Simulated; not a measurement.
# Tc of YbP (Fm-3m) from its phonons

What Tc do the phonons of YbP (Fm-3m) give, and how does it depend on μ*? The cell shown first is a relaxed one, from steps not shown here.

Program: an electronic-structure code. Level of theory: DFT PBEsol, scalar-relativistic, plane waves, PAW. Results are calculated unless marked as measured.

## (1) The cell after earlier relaxation steps

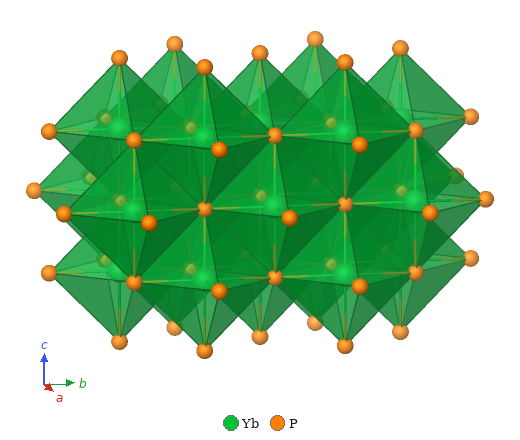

Start, viewed slightly off an axis; ytterbium green, phosphorus orange. 1×2×1 cells are drawn. This picture shows the conventional cell, with its axes. Some periodic images of atoms are drawn too.

## (2) Coupling and resistivity: q 2×2×2, k 8×8×8, scattering 12×12×12

The run that gives the couplings also evaluates McMillan's and Allen and Dynes's formulas and, where asked, the Eliashberg equations, over a range of μ*.

Contents of input.yaml:

```yaml
crystal:
  lattice:
    - [0.0, 2.7580056337, 2.7580056337]
    - [2.7580056337, 0.0, 2.7580056337]
    - [2.7580056337, 2.7580056337, 0.0]
  atoms:
    - { symbol: Yb, position: [0.5, 0.5, 0.5] }
    - { symbol: P, position: [0.0, 0.0, 0.0] }
kpoints:
  mp_grid: { grid: [8, 8, 8] }
hamiltonian:
  xc: pbesol
scf:
  occupations: { method: methfessel_paxton, width: 0.2 }
output:
  eigenvalues: true
phonons:
  method: dfpt
  qmesh: [2, 2, 2]
  temperatures: { t_max: 1000, t_step: 50 }
  qpath:
    path:
      - [[0.0, 0.0, 0.0], [0.5, 0.0, 0.5], [0.625, 0.25, 0.625]]
      - [[0.375, 0.375, 0.75], [0.0, 0.0, 0.0], [0.5, 0.5, 0.5], [0.5, 0.25, 0.75], [0.5, 0.0, 0.5]]
    npoints: 10
  electrical_resistivity:
    mesh: [12, 12, 12]
    temperatures: [20.0, 50.0, 77.0, 100.0, 150.0, 200.0, 300.0, 400.0, 600.0, 800.0]
  superconductivity: { mesh: [12, 12, 12] }
```

Launch:

```bash
dft run input.yaml --threads 4 --pin off --max-ram 10240MiB --backend cpu --events-out ev --progress --plain --runs-dir out
```

Numbers of over 12 decimals in the logs are rounded to 6 here.

Log:

```text
Engine: dft, aarch64-unknown-linux-gnu
Pseudopotentials: kind: paw
Pseudopotential: Yb, paw, valence charge 24, recommended cutoff 420 eV (normal), Yb.paw
Pseudopotential: P, paw, valence charge 5, recommended cutoff 420 eV (normal), P.paw
Functional definition: PBEsol
  exchange = pbesol_x
  correlation = pbesol_c
Crystal: 2 atoms, lattice volume = 41.958 Å³
Basis set: ecut = 420 eV, 869 PW (Γ), exchange–correlation on 54×54×54 points (8 copies of the dense FFT grid, shifted against one another)
Bands: 19, of which v1, the nominal top of the filled ones, is band 15 counted from 1 (14 counted from 0)
Symmetry: 48 space group operations
k-points: 29 of 512
Non-local potential: Yb, projectors of the file, l = 0: 3, l = 1: 2, l = 2: 2, l = 3: 3
Non-local potential: P, projectors of the file, l = 0: 2, l = 1: 2, l = 2: 2
PAW form: soft (Blöchl's): semilocal exchange-correlation on the pseudo side does not see the compensation charge
PAW frozen core: Yb, regenerated for the run's functional, and the local potential with it (the file was generated under x = pbe(κ = 0.804, μ = 0.219515), c = pbe(β = 0.066725))
PAW frozen core: P, regenerated for the run's functional, and the local potential with it (the file was generated under x = pbe(κ = 0.804, μ = 0.219515), c = pbe(β = 0.066725))
PAW one-centre angular grid: Yb, 590 points (default); XC on 64 Gauss nodes
PAW one-centre angular grid: P, 110 points (default); XC on 64 Gauss nodes
Initial density: superposition of atomic densities (chi_scale 0.1, normalization cell)
Initial wavefunctions: pseudopotential atomic-orbital guess
Functional: x = pbesol(κ = 0.804, μ = 0.123457), c = pbesol(β = 0.046)
SCF iter   1: F=—  HF=-14420.434209 eV  |F-HF|=—  |Δ(HF+E_count)|=         —  Δρ=1.75e-1  dr2=1.25e1  ethr=3.10e-3  ⟨swp⟩=5.3  Hψ=2692  notcnv=0
preconditioner: auto → Kerker (q_TF=auto, 2.565 Å⁻¹)  [metal: Δε(μ)=0.024 eV  Ē_g=10.307 eV  σ=0.200 eV  W_gap=0.10  n_scr=14 (ndim 8)  ℏωp=29.8 eV  f_vac=0.000  D(μ)=19.55/eV (n_scr^D=536)]
SCF iter   2: F=—  HF=-14419.343809 eV  |F-HF|=—  |Δ(HF+E_count)|=    1.09e0  S|Δr|=    0.00e0  Δρ=8.50e-2  dr2=3.26e0  ethr=3.10e-3  ⟨swp⟩=2.9  Hψ=1180  notcnv=0
SCF iter   3: F=—  HF=-14419.016282 eV  |F-HF|=—  |Δ(HF+E_count)|=   3.28e-1  S|Δr|=    0.00e0  Δρ=9.81e-3  dr2=2.03e-2  ethr=3.10e-3  ⟨swp⟩=3.0  Hψ=1028  notcnv=0
SCF iter   4: F=—  HF=-14419.017745 eV  |F-HF|=—  |Δ(HF+E_count)|=   1.46e-3  S|Δr|=    0.00e0  Δρ=4.40e-3  dr2=1.18e-2  ethr=6.99e-5  ⟨swp⟩=2.3  Hψ=1258  notcnv=0
SCF iter   5: F=—  HF=-14419.020066 eV  |F-HF|=—  |Δ(HF+E_count)|=   2.32e-3  S|Δr|=    0.00e0  Δρ=2.24e-3  dr2=1.47e-3  ethr=4.07e-5  ⟨swp⟩=1.0  Hψ=563  notcnv=0
SCF iter   6: F=—  HF=-14419.020155 eV  |F-HF|=—  |Δ(HF+E_count)|=   8.90e-5  S|Δr|=    0.00e0  Δρ=3.70e-3  dr2=6.09e-3  ethr=5.07e-6  ⟨swp⟩=2.1  Hψ=932  notcnv=0
SCF iter   7: F=—  HF=-14419.019565 eV  |F-HF|=—  |Δ(HF+E_count)|=   5.90e-4  S|Δr|=    0.00e0  Δρ=6.52e-4  dr2=2.10e-4  ethr=5.07e-6  ⟨swp⟩=2.4  Hψ=840  notcnv=0
SCF iter   8: F=—  HF=-14419.019538 eV  |F-HF|=—  |Δ(HF+E_count)|=   2.67e-5  S|Δr|=    0.00e0  Δρ=8.02e-5  dr2=2.28e-6  ethr=7.23e-7  ⟨swp⟩=2.4  Hψ=874  notcnv=0
SCF iter   9: F=—  HF=-14419.019538 eV  |F-HF|=—  |Δ(HF+E_count)|=   6.19e-7  S|Δr|=    0.00e0  Δρ=5.50e-5  dr2=1.08e-6  ethr=7.86e-9  ⟨swp⟩=2.2  Hψ=952  notcnv=0
SCF iter  10: F=—  HF=-14419.019538 eV  |F-HF|=—  |Δ(HF+E_count)|=   6.72e-8  S|Δr|=    0.00e0  Δρ=1.53e-5  dr2=8.92e-8  ethr=3.73e-9  ⟨swp⟩=1.0  Hψ=550  notcnv=0
[...]
SCF 1 converged in 13 iterations: F = -14419.019538 eV  dr2 = 2.33e-12
  greatest PAW one-centre occupation: 0.997 electrons in one spin orbital (limit 2), on the Yb atom at site 0 (counted from 0), in its partial waves of l = 0
phonons: the bands overlap, so this run is a metal and interpolates without the dipole-dipole term. If the crystal is really an insulator or semiconductor, its LO-TO splitting is missing
NSCF: frozen V_eff on 29 k-points
WARN: eigensolver did not converge in 3 slots of this pass, the one above among them; of largest residual over every band (k=23): 1 band(s) unlocked (lowest unlocked band 18, counted from 0; max residual 2.86e-3 eV among the unlocked bands, 2.86e-3 eV over every band); of lowest unlocked band (k=23): band 18
NSCF: frozen V_eff on 59 k-points
DFPT response loops at q = (0, 0, 0) (fractional): preconditioner auto → Kerker (q_TF=auto, 2.565 Å⁻¹) (partly filled bands, converged f_vac=0.000); β = 1.00, the filter's whole step (`scf.mixing.beta` (0.50) is not read by the response loops under this deck's `scf.mixing.preconditioner`; to damp them name `kerker` or `kerker_dos`, under which they read `scf.mixing.beta`, and type it under 1.00, their step now; both keys bind the ground state too); Broyden in place of MSR1
NSCF: frozen V_eff on 300 k-points
DFPT response loops at q = (0, 0, -0.5) (fractional): mixed as the last ones told, above
NSCF: frozen V_eff on 190 k-points
DFPT response loops at q = (0, -0.5, -0.5) (fractional): mixed as the last ones told, above
[...]
SCF iter   4: F=—  HF=-14419.017745 eV  |F-HF|=—  |Δ(HF+E_count)|=   1.46e-3  S|Δr|=    0.00e0  Δρ=4.40e-3  dr2=1.18e-2  ethr=6.99e-5  ⟨swp⟩=2.3  Hψ=1258  notcnv=0
SCF iter   5: F=—  HF=-14419.020066 eV  |F-HF|=—  |Δ(HF+E_count)|=   2.32e-3  S|Δr|=    0.00e0  Δρ=2.24e-3  dr2=1.47e-3  ethr=4.07e-5  ⟨swp⟩=1.0  Hψ=563  notcnv=0
SCF iter   6: F=—  HF=-14419.020155 eV  |F-HF|=—  |Δ(HF+E_count)|=   8.90e-5  S|Δr|=    0.00e0  Δρ=3.70e-3  dr2=6.09e-3  ethr=5.07e-6  ⟨swp⟩=2.1  Hψ=932  notcnv=0
SCF iter   7: F=—  HF=-14419.019565 eV  |F-HF|=—  |Δ(HF+E_count)|=   5.90e-4  S|Δr|=    0.00e0  Δρ=6.52e-4  dr2=2.10e-4  ethr=5.07e-6  ⟨swp⟩=2.4  Hψ=840  notcnv=0
SCF iter   8: F=—  HF=-14419.019538 eV  |F-HF|=—  |Δ(HF+E_count)|=   2.67e-5  S|Δr|=    0.00e0  Δρ=8.02e-5  dr2=2.28e-6  ethr=7.23e-7  ⟨swp⟩=2.4  Hψ=874  notcnv=0
SCF iter   9: F=—  HF=-14419.019538 eV  |F-HF|=—  |Δ(HF+E_count)|=   6.19e-7  S|Δr|=    0.00e0  Δρ=5.50e-5  dr2=1.08e-6  ethr=7.86e-9  ⟨swp⟩=2.2  Hψ=952  notcnv=0
SCF iter  10: F=—  HF=-14419.019538 eV  |F-HF|=—  |Δ(HF+E_count)|=   6.72e-8  S|Δr|=    0.00e0  Δρ=1.53e-5  dr2=8.92e-8  ethr=3.73e-9  ⟨swp⟩=1.0  Hψ=550  notcnv=0
SCF iter  11: F=—  HF=-14419.019538 eV  |F-HF|=—  |Δ(HF+E_count)|=   1.28e-8  S|Δr|=    0.00e0  Δρ=2.99e-6  dr2=4.63e-9  ethr=3.08e-10  ⟨swp⟩=2.4  Hψ=862  notcnv=0
SCF iter  12: F=—  HF=-14419.019538 eV  |F-HF|=—  |Δ(HF+E_count)|=  4.75e-10  S|Δr|=    0.00e0  Δρ=7.07e-7  dr2=1.53e-10  ethr=1.60e-11  ⟨swp⟩=2.5  Hψ=938  notcnv=0
[...]
T (K)       trace/3  mesh converged            xx            yy            zz    lowest order   relaxation time
     20.00     1.3162e-2              no     1.3162e-2     1.3162e-2     1.3162e-2       2.2988e-2         1.9811e-2
     50.00     3.3085e-1              no     3.3085e-1     3.3085e-1     3.3085e-1       4.3830e-1         3.6475e-1
     77.00     9.8458e-1              no     9.8458e-1     9.8458e-1     9.8458e-1        1.2351e0          1.0190e0
    100.00      1.7659e0              no      1.7659e0      1.7659e0      1.7659e0        2.1380e0          1.7908e0
    150.00      3.7548e0              no      3.7548e0      3.7548e0      3.7548e0        4.3265e0          3.7506e0
    200.00      5.7733e0              no      5.7733e0      5.7733e0      5.7733e0        6.5313e0          5.7428e0
    300.00      9.6468e0              no      9.6468e0      9.6468e0      9.6468e0        1.0818e1          9.5721e0
    400.00      1.3421e1              no      1.3421e1      1.3421e1      1.3421e1        1.5033e1          1.3302e1
    600.00      2.1049e1              no      2.1049e1      2.1049e1      2.1049e1        2.3556e1          2.0810e1
    800.00      2.9075e1              no      2.9075e1      2.9075e1      2.9074e1        3.2478e1          2.8663e1
  mean free path at 20 K (of a tensor a third of its trace): 7578 nm by what each carries, 6538 by the Fermi surface alone
  Hall coefficient in a weak field at 20 K (a third of the trace): 2.276e-10 m³/C (as a tensor it moves by 1.0 % between the two finest meshes); by each state's relaxation time: 2.467e-10 m³/C; by a constant relaxation time: 2.112e-10 m³/C
  mean free path at 50 K (of a tensor a third of its trace): 311 nm by what each carries, 260 by the Fermi surface alone
  Hall coefficient in a weak field at 50 K (a third of the trace): 2.417e-10 m³/C (as a tensor it moves by 1.8 % between the two finest meshes); by each state's relaxation time: 2.437e-10 m³/C; by a constant relaxation time: 2.110e-10 m³/C
  mean free path at 77 K (of a tensor a third of its trace): 101 nm by what each carries, 87.4 by the Fermi surface alone
  Hall coefficient in a weak field at 77 K (a third of the trace): 2.313e-10 m³/C (as a tensor it moves by 3.1 % between the two finest meshes); by each state's relaxation time: 2.307e-10 m³/C; by a constant relaxation time: 2.112e-10 m³/C
  mean free path at 100 K (of a tensor a third of its trace): 55.4 nm by what each carries, 48.7 by the Fermi surface alone
  Hall coefficient in a weak field at 100 K (a third of the trace): 2.242e-10 m³/C (as a tensor it moves by 3.3 % between the two finest meshes); by each state's relaxation time: 2.220e-10 m³/C; by a constant relaxation time: 2.117e-10 m³/C
  mean free path at 150 K (of a tensor a third of its trace): 25.2 nm by what each carries, 22.9 by the Fermi surface alone
  Hall coefficient in a weak field at 150 K (a third of the trace): 2.140e-10 m³/C (as a tensor it moves by 3.1 % between the two finest meshes); by each state's relaxation time: 2.103e-10 m³/C; by a constant relaxation time: 2.132e-10 m³/C
  mean free path at 200 K (of a tensor a third of its trace): 16.1 nm by what each carries, 14.9 by the Fermi surface alone
  Hall coefficient in a weak field at 200 K (a third of the trace): 2.101e-10 m³/C (as a tensor it moves by 2.6 % between the two finest meshes); by each state's relaxation time: 2.059e-10 m³/C; by a constant relaxation time: 2.152e-10 m³/C
  mean free path at 300 K (of a tensor a third of its trace): 9.60 nm by what each carries, 8.92 by the Fermi surface alone
  Hall coefficient in a weak field at 300 K (a third of the trace): 2.106e-10 m³/C (as a tensor it moves by 1.2 % between the two finest meshes); by each state's relaxation time: 2.063e-10 m³/C; by a constant relaxation time: 2.213e-10 m³/C
  mean free path at 400 K (of a tensor a third of its trace): 6.97 nm by what each carries, 6.41 by the Fermi surface alone
  Hall coefficient in a weak field at 400 K (a third of the trace): 2.160e-10 m³/C (as a tensor it moves by 0.5 % between the two finest meshes); by each state's relaxation time: 2.117e-10 m³/C; by a constant relaxation time: 2.302e-10 m³/C
  mean free path at 600 K (of a tensor a third of its trace): 4.66 nm by what each carries, 4.09 by the Fermi surface alone
  Hall coefficient in a weak field at 600 K (a third of the trace): 2.370e-10 m³/C (as a tensor it moves by 3.7 % between the two finest meshes); by each state's relaxation time: 2.331e-10 m³/C; by a constant relaxation time: 2.574e-10 m³/C
  mean free path at 800 K (of a tensor a third of its trace): 3.63 nm by what each carries, 2.96 by the Fermi surface alone
  Hall coefficient in a weak field at 800 K (a third of the trace): 2.700e-10 m³/C (as a tensor it moves by 5.4 % between the two finest meshes); by each state's relaxation time: 2.666e-10 m³/C; by a constant relaxation time: 2.947e-10 m³/C
  the resistivity times a path that all electrons share, by the Fermi surface of the deck's mesh alone (a third of the trace): 8.605e-16 Ω·m²
  not converged in the mesh (λ; λ_tr; the resistivity at 20 K by 16.39 %; the resistivity at 50 K by 18.02 %; the resistivity at 77 K by 18.18 %; the resistivity at 100 K by 18.00 %; the resistivity at 150 K by 17.81 %; the resistivity at 200 K by 17.75 %; the resistivity at 300 K by 17.77 %; the resistivity at 400 K by 17.86 %; the resistivity at 600 K by 18.32 %; the resistivity at 800 K by 18.90 %): between neighb [...]
  vibrations of 8 cells: unjudged by the run; compare a larger repeat
  the changes of the potential over all sites missed a rigid shift's by 0.00 % (the site terms' by 0.02 %)
--- Superconductivity: potentials and phonons of a 2×2×2 supercell ---
           mesh         λ    ħω_log (meV)  μ* declared at (meV)
       12×12×12    0.1447          20.276               24.981
          6×6×6    0.1159          20.131               24.746
          3×3×3    0.1186          20.916               25.091
  λ by the species' shares of the modes' patterns: Yb 0.0578, P 0.0869
  with the Fermi level up to 33.3 meV (the hardest mode) off, states and modes as they are: density of states 1.4374 to 1.8308 /eV of one spin and cell, λ 0.1380 to 0.1473
  transition temperature on the deck's mesh (K), isotropic and anisotropic, restricted to the Fermi surface (FSR) and over the full bandwidth (FBW), and the last with the density of states resolved in a narrower window:
        μ*   McMillan   Allen–Dynes      iso. FSR      iso. FBW    aniso. FSR    aniso. FBW  narrow window
      0.08      0.000         0.000    none_found    none_found    none_found    none_found     none_found
      0.10      0.000         0.000    none_found    none_found    none_found    none_found     none_found
      0.12      0.000         0.000    none_found    none_found    none_found    none_found     none_found
      0.13      0.000         0.000    none_found    none_found    none_found    none_found     none_found
      0.14          -             -    none_found    none_found    none_found    none_found     none_found
      0.16          -             -    none_found    none_found    none_found    none_found     none_found
      0.20          -             -    none_found    none_found    none_found    none_found     none_found
  none_found: no transition down to 0.1 K
  isotope coefficients −∂ln Tc/∂ln M under μ* = 0.13, the force constants as they are, of the isotropic transitions restricted to the Fermi surface and over the full bandwidth: Yb - and -, P - and -
  not converged in the mesh (λ): between neighbouring meshes, the two finest first, λ moves by 19.89 % and 2.28 % and the anisotropic transition temperature over the full bandwidth at μ* = 0.13 by nothing (neither mesh has one) and nothing (neither mesh has one); converged means that the two finest part by at most 2.00 % and 5.00 %
  vibrations of 8 cells: unjudged by the run; compare a larger repeat
  the changes of the potential over all sites missed a rigid shift's by 0.00 % (the site terms' by 0.02 %)
[key lines of the parts left out:]
SCF converged after 13 iterations
Free energy (F): -14419.019538 eV
Fermi energy:    11.559682 eV
```

It took 99 s on 4 threads of Arm Neoverse V1, shared host; peak memory 1.8 GiB.

Reading the cycles: dr2 is the Hartree energy of the density residual (eV), the measure of convergence; HF is the Harris–Foulkes estimate of the energy, which meets the free energy F at convergence.

This step gave:

- volume per atom: 20.98 Å³
- metallic on mesh: yes
- gap on the k-mesh: 0 eV
- zero point energy: 0.06370 eV/cell
- share of imaginary modes in the plain interpolation between solved wavevectors: 0
- highest frequency, solved or plainly interpolated: 268.8 cm⁻¹
- Debye temperature (second moment): 350 K
- resistivity at 300 K: 9.647 μΩ cm
- coupling constant λ: 0.1447
- density of states at the Fermi level: 1.61 states/eV a spin and cell
- log mean phonon energy ħω_log: 20.28 meV
- transport coupling constant λ_tr: 0.1713, 0.1713, 0.1713 (xx, yy, zz)
- Drude plasma energy: 4.22, 4.22, 4.22 eV (xx, yy, zz)
- resistivity times mean free path: 8.605, 8.605, 8.605 × 10⁻¹⁶ Ω m² (xx, yy, zz)
- second-moment phonon energy ħω₂: 24.98 meV
- coupling λ by branch: 0.0216, 0.0184, 0.0165, 0.038, 0.0281, 0.0221 (branches by rank of frequency)

An empty cell: under 1 mK by a formula, or no transition down to the floor of the Eliashberg search. Transition temperatures:

```csv
μ*,McMillan Tc (K),Allen–Dynes Tc (K)
0.08,-,-
0.1,-,-
0.12,-,-
0.13,-,-
0.14,-,-
0.16,-,-
0.2,-,-
```

[end of part 1 of 2]

[Logs are printed without paths, hosts, clocks, repeated set-up lines and the standing remarks that a program may print on its own settings, such as how far it seeks lower states.]

[Hosts, paths, dates, database ids (printed as entryN), source tags and the programs' standing remarks are cut or masked in the printed files.]
